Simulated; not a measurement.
# Run report: C$_{4}$H$_{6}$F$_{2}$, molecular dynamics (part 1 of 2)

System: C$_{4}$H$_{6}$F$_{2}$.
Method: RKS r2SCAN-d3bj/def2-SVP.

The geometry comes from this level: PBE0-D4/def2-TZVP. Figures and captions count atoms from 1; the log counts them from 0 in places.

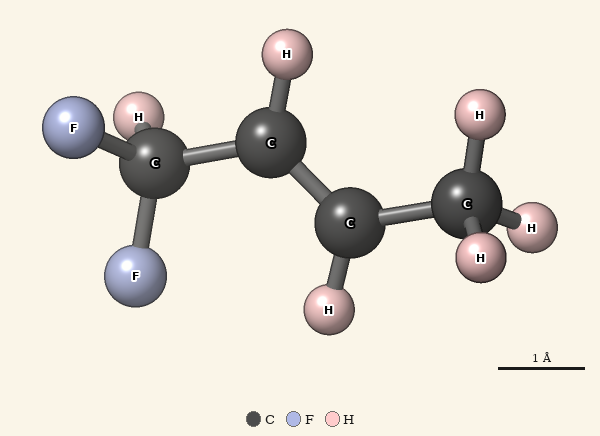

*The input geometry (ball-and-stick view, seen at a tilt).*

Bond lengths as drawn: C–C 1.32 to 1.49 Å, C–F 1.36 to 1.37 Å and C–H 1.09 to 1.10 Å.

### Input
```yaml
crystal:
  periodic: [false, false, false]
  atoms:
    - {symbol: C, position_ang: [-1.398792, -0.429646, -1.296559]}
    - {symbol: C, position_ang: [-0.309313, 0.231648, -0.530703]}
    - {symbol: C, position_ang: [0.320900, -0.305080, 0.503813]}
    - {symbol: C, position_ang: [1.409822, 0.371583, 1.258174]}
    - {symbol: F, position_ang: [1.095019, 0.419278, 2.585662]}
    - {symbol: F, position_ang: [1.595624, 1.649020, 0.842875]}
    - {symbol: H, position_ang: [-1.128641, -0.524187, -2.352800]}
    - {symbol: H, position_ang: [-2.313014, 0.170707, -1.261747]}
    - {symbol: H, position_ang: [-1.624095, -1.423552, -0.906893]}
    - {symbol: H, position_ang: [-0.018828, 1.229195, -0.850017]}
    - {symbol: H, position_ang: [0.073875, -1.300516, 0.862753]}
    - {symbol: H, position_ang: [2.374644, -0.143651, 1.179440]}
basis:
  gaussian: {orbitals: def2-SVP}
hamiltonian: {xc: {name: r2SCAN}, dispersion: d3bj}
md: {timestep: 0.5 fs, n_steps: 50, ensemble: nvt_nose_hoover, temperature: 300, initial_velocities: maxwell_boltzmann, seed: 246}
```

Launched with:
```bash
dft run in.yaml --threads 4 --pin off --events-out ev --progress --plain --max-ram 10444MiB
```

### Output
```
Warning: the engine holds no damping parameters fitted to this dispersion correction and functional, so the run takes those fitted to r2scan beside the three-body term, which d3bj leaves out (hamiltonian.dispersion, under Limitations)
Functional definition: r2SCAN
  name "r2SCAN"
  cite "Furness, Kaplan, Ning, Perdew & Sun, J. Phys. Chem. Lett. 11, 8208 (2020) doi:10.1021/acs.jpclett.0c02405"
  cite "Furness, Kaplan, Ning, Perdew & Sun, J. Phys. Chem. Lett. 11, 9248 (2020) doi:10.1021/acs.jpclett.0c03077"
  parent r2scan
  parameter k0 = 0.174
  parameter k1 = 0.065
  parameter a1 = 4.9479
  exchange = r2scan_x(k0 = k0, k1 = k1, a1 = a1)
  correlation = r2scan_c
1276 factors; their error is unknown
mean field evaluation 1: about -9659.8794 eV, gradient 5.3e1 eV
mean field evaluation 2: about -9656.9498 eV, gradient 6.3e1 eV
mean field evaluation 4: about -9666.7952 eV, gradient 5.2e0 eV
mean field evaluation 8: about -9666.8707 eV, gradient 8.3e-2 eV
mean field evaluation 16: about -9666.7957 eV, gradient 3.3e-4 eV
mean field -9666.79572830 eV, -355.2481906256 hartree, gradient 8.4e-6 eV, S^2 0.000000; 0 other end points of the search recorded, 0 dependent functions left out
the calculation of the forces begins
reference -9666.79573699 eV, -355.2481909447 hartree; 24, 24 occupied and 90, 90 virtual orbitals, 1276 factors
md step     0: t =     0.00 fs  T =   300.0 K  F+E_penalty+E_count = -9666.85472895 eV  E_kin = 0.387780 eV  conserved = -9666.46694896 eV  (29 SCF iters)
these checks for a lower state are left out or cut short: starts, cluster_reference, orbital_swaps, neighbouring_geometries, increment
1276 factors; their error is unknown
mean field -9666.79920286 eV, -355.2483183132 hartree, gradient 8.6e-6 eV, S^2 0.000000; 0 other end points of the search recorded, 0 dependent functions left out
the calculation of the forces begins
reference -9666.79921157 eV, -355.2483186333 hartree; 24, 24 occupied and 90, 90 virtual orbitals, 1276 factors
md step     1: t =     0.50 fs  T =   302.6 K  F+E_penalty+E_count = -9666.85816606 eV  E_kin = 0.391184 eV  conserved = -9666.46698190 eV  (32 SCF iters)
[... from here on the SCF iterations and repeated set-up lines of each step are left out, up to the last step ...]
md step     2: t =     1.00 fs  T =   294.4 K  F+E_penalty+E_count = -9666.84739318 eV  E_kin = 0.380582 eV  conserved = -9666.46681073 eV  (32 SCF iters)
md step     3: t =     1.50 fs  T =   277.3 K  F+E_penalty+E_count = -9666.82496879 eV  E_kin = 0.358458 eV  conserved = -9666.46651084 eV  (32 SCF iters)
md step     4: t =     2.00 fs  T =   254.8 K  F+E_penalty+E_count = -9666.79553183 eV  E_kin = 0.329360 eV  conserved = -9666.46617325 eV  (32 SCF iters)
md step     5: t =     2.50 fs  T =   230.9 K  F+E_penalty+E_count = -9666.76438610 eV  E_kin = 0.298517 eV  conserved = -9666.46587485 eV  (32 SCF iters)
md step     6: t =     3.00 fs  T =   209.3 K  F+E_penalty+E_count = -9666.73626108 eV  E_kin = 0.270606 eV  conserved = -9666.46566789 eV  (32 SCF iters)
md step     7: t =     3.50 fs  T =   192.6 K  F+E_penalty+E_count = -9666.71445387 eV  E_kin = 0.248897 eV  conserved = -9666.46557936 eV  (32 SCF iters)
md step     8: t =     4.00 fs  T =   181.6 K  F+E_penalty+E_count = -9666.70037285 eV  E_kin = 0.234793 eV  conserved = -9666.46561570 eV  (32 SCF iters)
md step     9: t =     4.50 fs  T =   176.2 K  F+E_penalty+E_count = -9666.69342866 eV  E_kin = 0.227717 eV  conserved = -9666.46576488 eV  (32 SCF iters)
md step    10: t =     5.00 fs  T =   174.3 K  F+E_penalty+E_count = -9666.69124954 eV  E_kin = 0.225332 eV  conserved = -9666.46599273 eV  (32 SCF iters)
md step    11: t =     5.50 fs  T =   173.4 K  F+E_penalty+E_count = -9666.69026023 eV  E_kin = 0.224122 eV  conserved = -9666.46624008 eV  (32 SCF iters)
md step    12: t =     6.00 fs  T =   170.5 K  F+E_penalty+E_count = -9666.68665891 eV  E_kin = 0.220367 eV  conserved = -9666.46642472 eV  (32 SCF iters)
md step    13: t =     6.50 fs  T =   163.6 K  F+E_penalty+E_count = -9666.67771811 eV  E_kin = 0.211425 eV  conserved = -9666.46646080 eV  (32 SCF iters)
md step    14: t =     7.00 fs  T =   152.4 K  F+E_penalty+E_count = -9666.66309291 eV  E_kin = 0.197002 eV  conserved = -9666.46629554 eV  (32 SCF iters)
md step    15: t =     7.50 fs  T =   139.1 K  F+E_penalty+E_count = -9666.64556516 eV  E_kin = 0.179857 eV  conserved = -9666.46595250 eV  (32 SCF iters)
md step    16: t =     8.00 fs  T =   127.9 K  F+E_penalty+E_count = -9666.63059602 eV  E_kin = 0.165330 eV  conserved = -9666.46555055 eV  (32 SCF iters)
md step    17: t =     8.50 fs  T =   123.4 K  F+E_penalty+E_count = -9666.62444978 eV  E_kin = 0.159509 eV  conserved = -9666.46526792 eV  (32 SCF iters)
md step    18: t =     9.00 fs  T =   128.9 K  F+E_penalty+E_count = -9666.63147214 eV  E_kin = 0.166594 eV  conserved = -9666.46525346 eV  (32 SCF iters)
md step    19: t =     9.50 fs  T =   144.5 K  F+E_penalty+E_count = -9666.65185814 eV  E_kin = 0.186754 eV  conserved = -9666.46553648 eV  (32 SCF iters)
md step    20: t =    10.00 fs  T =   166.9 K  F+E_penalty+E_count = -9666.68121768 eV  E_kin = 0.215712 eV  conserved = -9666.46600747 eV  (32 SCF iters)
md step    21: t =    10.50 fs  T =   190.6 K  F+E_penalty+E_count = -9666.71223378 eV  E_kin = 0.246341 eV  conserved = -9666.46648039 eV  (32 SCF iters)
md step    22: t =    11.00 fs  T =   209.9 K  F+E_penalty+E_count = -9666.73747955 eV  E_kin = 0.271374 eV  conserved = -9666.46679325 eV  (32 SCF iters)
md step    23: t =    11.50 fs  T =   221.2 K  F+E_penalty+E_count = -9666.75193053 eV  E_kin = 0.285859 eV  conserved = -9666.46687178 eV  (32 SCF iters)
md step    24: t =    12.00 fs  T =   223.1 K  F+E_penalty+E_count = -9666.75417623 eV  E_kin = 0.288361 eV  conserved = -9666.46673590 eV  (32 SCF iters)
md step    25: t =    12.50 fs  T =   217.2 K  F+E_penalty+E_count = -9666.74619034 eV  E_kin = 0.280769 eV  conserved = -9666.46646439 eV  (32 SCF iters)
md step    26: t =    13.00 fs  T =   206.7 K  F+E_penalty+E_count = -9666.73215224 eV  E_kin = 0.267165 eV  conserved = -9666.46615238 eV  (31 SCF iters)
md step    27: t =    13.50 fs  T =   195.2 K  F+E_penalty+E_count = -9666.71696733 eV  E_kin = 0.252371 eV  conserved = -9666.46588029 eV  (31 SCF iters)
md step    28: t =    14.00 fs  T =   186.2 K  F+E_penalty+E_count = -9666.70496902 eV  E_kin = 0.240668 eV  conserved = -9666.46570300 eV  (32 SCF iters)
md step    29: t =    14.50 fs  T =   181.7 K  F+E_penalty+E_count = -9666.69901037 eV  E_kin = 0.234882 eV  conserved = -9666.46564899 eV  (32 SCF iters)
md step    30: t =    15.00 fs  T =   182.5 K  F+E_penalty+E_count = -9666.69997064 eV  E_kin = 0.235887 eV  conserved = -9666.46572561 eV  (32 SCF iters)
md step    31: t =    15.50 fs  T =   187.6 K  F+E_penalty+E_count = -9666.70662909 eV  E_kin = 0.242480 eV  conserved = -9666.46592006 eV  (32 SCF iters)
md step    32: t =    16.00 fs  T =   194.7 K  F+E_penalty+E_count = -9666.71589785 eV  E_kin = 0.251612 eV  conserved = -9666.46619409 eV  (32 SCF iters)
md step    33: t =    16.50 fs  T =   200.4 K  F+E_penalty+E_count = -9666.72346469 eV  E_kin = 0.259038 eV  conserved = -9666.46648191 eV  (32 SCF iters)
md step    34: t =    17.00 fs  T =   201.4 K  F+E_penalty+E_count = -9666.72487449 eV  E_kin = 0.260390 eV  conserved = -9666.46669315 eV  (32 SCF iters)
md step    35: t =    17.50 fs  T =   195.4 K  F+E_penalty+E_count = -9666.71695899 eV  E_kin = 0.252589 eV  conserved = -9666.46673467 eV  (32 SCF iters)
md step    36: t =    18.00 fs  T =   182.0 K  F+E_penalty+E_count = -9666.69926270 eV  E_kin = 0.235230 eV  conserved = -9666.46654997 eV  (32 SCF iters)
md step    37: t =    18.50 fs  T =   163.5 K  F+E_penalty+E_count = -9666.67485083 eV  E_kin = 0.211348 eV  conserved = -9666.46616441 eV  (32 SCF iters)
md step    38: t =    19.00 fs  T =   144.6 K  F+E_penalty+E_count = -9666.64983795 eV  E_kin = 0.186929 eV  conserved = -9666.46570451 eV  (32 SCF iters)
md step    39: t =    19.50 fs  T =   130.7 K  F+E_penalty+E_count = -9666.63139575 eV  E_kin = 0.168955 eV  conserved = -9666.46535971 eV  (32 SCF iters)
md step    40: t =    20.00 fs  T =   125.8 K  F+E_penalty+E_count = -9666.62486009 eV  E_kin = 0.162612 eV  conserved = -9666.46528823 eV  (32 SCF iters)
md step    41: t =    20.50 fs  T =   130.7 K  F+E_penalty+E_count = -9666.63134709 eV  E_kin = 0.168988 eV  conserved = -9666.46552442 eV  (32 SCF iters)
md step    42: t =    21.00 fs  T =   142.8 K  F+E_penalty+E_count = -9666.64723635 eV  E_kin = 0.184582 eV  conserved = -9666.46595792 eV  (32 SCF iters)
md step    43: t =    21.50 fs  T =   157.0 K  F+E_penalty+E_count = -9666.66582055 eV  E_kin = 0.202880 eV  conserved = -9666.46640152 eV  (32 SCF iters)
md step    44: t =    22.00 fs  T =   167.9 K  F+E_penalty+E_count = -9666.68013735 eV  E_kin = 0.217081 eV  conserved = -9666.46669243 eV  (32 SCF iters)
md step    45: t =    22.50 fs  T =   172.2 K  F+E_penalty+E_count = -9666.68549349 eV  E_kin = 0.222562 eV  conserved = -9666.46675630 eV  (32 SCF iters)
md step    46: t =    23.00 fs  T =   168.7 K  F+E_penalty+E_count = -9666.68068253 eV  E_kin = 0.218090 eV  conserved = -9666.46661181 eV  (31 SCF iters)
md step    47: t =    23.50 fs  T =   159.1 K  F+E_penalty+E_count = -9666.66777341 eV  E_kin = 0.205647 eV  conserved = -9666.46633715 eV  (31 SCF iters)
md step    48: t =    24.00 fs  T =   146.5 K  F+E_penalty+E_count = -9666.65095374 eV  E_kin = 0.189322 eV  conserved = -9666.46602568 eV  (31 SCF iters)
md step    49: t =    24.50 fs  T =   134.5 K  F+E_penalty+E_count = -9666.63507272 eV  E_kin = 0.173882 eV  conserved = -9666.46575817 eV  (31 SCF iters)
these checks for a lower state are left out or cut short: starts, cluster_reference, orbital_swaps, neighbouring_geometries, increment
1276 factors; their error is unknown
mean field -9666.56523239 eV, -355.2397200571 hartree, gradient 2.5e-5 eV, S^2 0.000000; 0 other end points of the search recorded, 0 dependent functions left out
the calculation of the forces begins
reference -9666.56524126 eV, -355.2397203829 hartree; 24, 24 occupied and 90, 90 virtual orbitals, 1276 factors
1276 factors; their error is unknown
mean field evaluation 416: about -9666.6333 eV, gradient 3.3e-1 eV
mean field -9666.56523239 eV, -355.2397200571 hartree, gradient 3.0e-5 eV, S^2 0.000000; 1 other end points of the search recorded, 0 dependent functions left out
the calculation of the forces begins
reference -9666.56524126 eV, -355.2397203829 hartree; 24, 24 occupied and 90, 90 virtual orbitals, 1276 factors
md step    50: t =    25.00 fs  T =   126.5 K  F+E_penalty+E_count = -9666.62434626 eV  E_kin = 0.163490 eV  conserved = -9666.46559007 eV  (30 SCF iters)
```

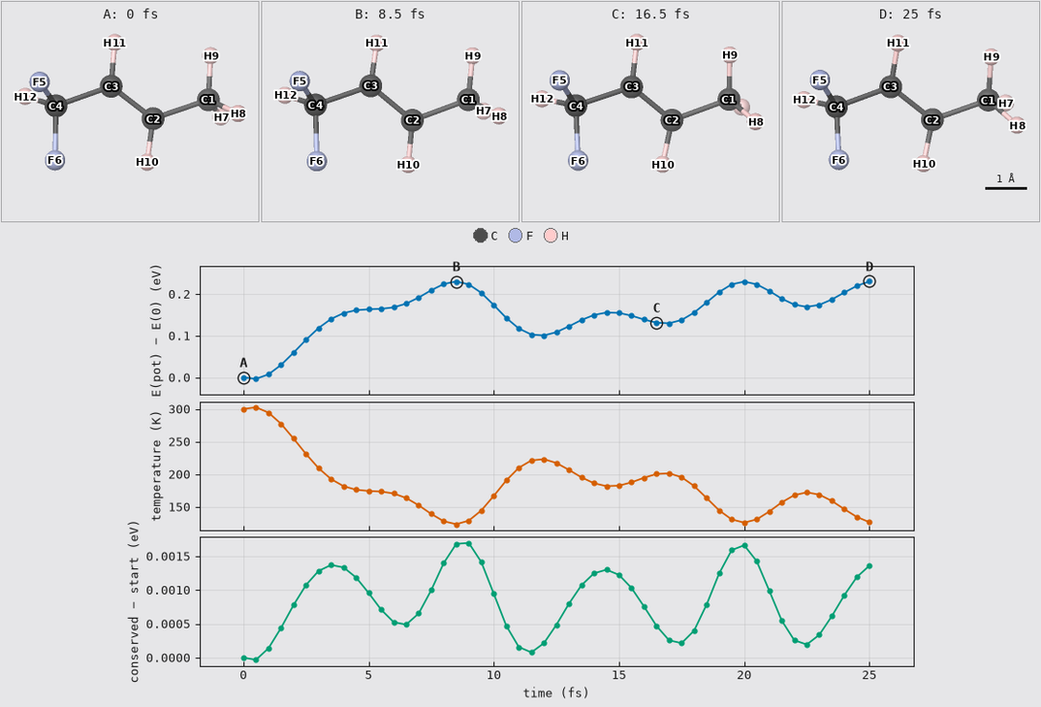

*Frames of the molecular dynamics (ball-and-stick, seen at a tilt) above the curves, on which the letters mark them.*

The trajectory kept here has 51 frames over 25 fs. The temperature starts at 300 K, ranges from 123 to 303 K and averages 169 K over the second half. The potential energy ends 0.230 eV above its first value. The conserved quantity stays within 0.0017 eV. After an unweighted best fit of the last frame on the first, the root-mean-square displacement is 0.17 Å.

```
Total energy: -9666.62435513 eV, -355.2418927776 hartree
Atom 0 at    -1.413181    -0.383716    -1.231251 Å, force    -1.583229    -0.088635    -1.127038 eV/Å
Atom 1 at    -0.208662     0.195374    -0.625050 Å, force     0.757686     0.420443     0.787553 eV/Å
Atom 2 at     0.367491    -0.306288     0.483125 Å, force    -1.113643    -0.442394     0.618780 eV/Å
Atom 3 at     1.418780     0.399376     1.259017 Å, force    -0.043594    -1.083750     0.436503 eV/Å
Atom 4 at     1.097352     0.374800     2.607007 Å, force    -0.084616     0.251536    -0.500658 eV/Å
Atom 5 at     1.513246     1.650627     0.831548 Å, force     0.246231     1.545898    -0.021033 eV/Å
Atom 6 at    -1.261354    -0.839065    -2.271618 Å, force    -0.042139     0.545516     1.086979 eV/Å
Atom 7 at    -2.218963     0.426879    -1.360655 Å, force     0.911783    -0.959140     0.099982 eV/Å
Atom 8 at    -1.833794    -1.172835    -0.563072 Å, force     0.127977     0.272071    -0.442995 eV/Å
Atom 9 at     0.187165     1.165081    -0.979974 Å, force    -0.072052    -0.387900    -0.261496 eV/Å
Atom 10 at    -0.107606    -1.152569     1.040515 Å, force     0.500396     0.234747    -0.588693 eV/Å
Atom 11 at     2.417366    -0.043312     1.199201 Å, force     0.395198    -0.308391    -0.087883 eV/Å
Dipole moment:    -0.116121    -0.225587    -0.354871 e Å
```

### Trajectory as extended XYZ (Å, eV, eV/Å), 17 of the 51 frames kept, from step=0 to step=50
```
12
Properties=species:S:1:pos:R:3:forces:R:3 step=0 time_fs=0.0 energy=-9666.85473 temperature=300.0
C    -1.3988   -0.4296   -1.2966    0.1236   0.0713   0.0934
C    -0.3093    0.2316   -0.5307   -0.3824   0.0485  -0.4410
C     0.3209   -0.3051    0.5038    0.3989  -0.0554   0.4413
C     1.4098    0.3716    1.2582   -0.1240   0.1296   0.1146
F     1.0950    0.4193    2.5857   -0.0704  -0.0452   0.1794
F     1.5956    1.6490    0.8429   -0.0110   0.1945  -0.1522
H    -1.1286   -0.5242   -2.3528    0.0508  -0.0197  -0.3042
H    -2.3130    0.1707   -1.2617   -0.2622   0.1624  -0.0170
H    -1.6241   -1.4236   -0.9069   -0.0726  -0.2816   0.1015
H    -0.0188    1.2292   -0.8500    0.1176   0.3521  -0.0987
H     0.0739   -1.3005    0.8628   -0.0878  -0.3479   0.1323
H     2.3746   -0.1437    1.1794    0.3195  -0.2085  -0.0495
12
Properties=species:S:1:pos:R:3:forces:R:3 step=3 time_fs=1.5 energy=-9666.82497 temperature=277.3
C    -1.3960   -0.4253   -1.2856   -0.8873  -0.0050  -0.9874
C    -0.2989    0.2342   -0.5383   -0.3321  -0.0453  -0.2584
C     0.3231   -0.3048    0.5095    0.0519  -0.4080   0.0681
C     1.4130    0.3655    1.2623   -0.4950   0.5639   0.0024
F     1.0942    0.4162    2.5875    0.0162  -0.0369   0.1606
F     1.5893    1.6545    0.8391    0.0376  -0.2367   0.0110
H    -1.1501   -0.5493   -2.3790   -0.0332   0.0930   0.6901
H    -2.3475    0.1844   -1.2896    0.7275  -0.2988   0.1235
H    -1.6550   -1.4208   -0.8901    0.0876   0.0453   0.0365
H    -0.0087    1.2199   -0.9007    0.1543   0.2886   0.1039
H     0.0748   -1.3293    0.8381    0.0221   0.2724   0.0642
H     2.3632   -0.1558    1.1730    0.6503  -0.2324  -0.0147
```

Time and hardware: a run of the calculation behind this (12 atoms in its input) took 96 s of wall time on 4 threads of Arm Neoverse V1. The host was shared, so the time is rough. The program was a development build.
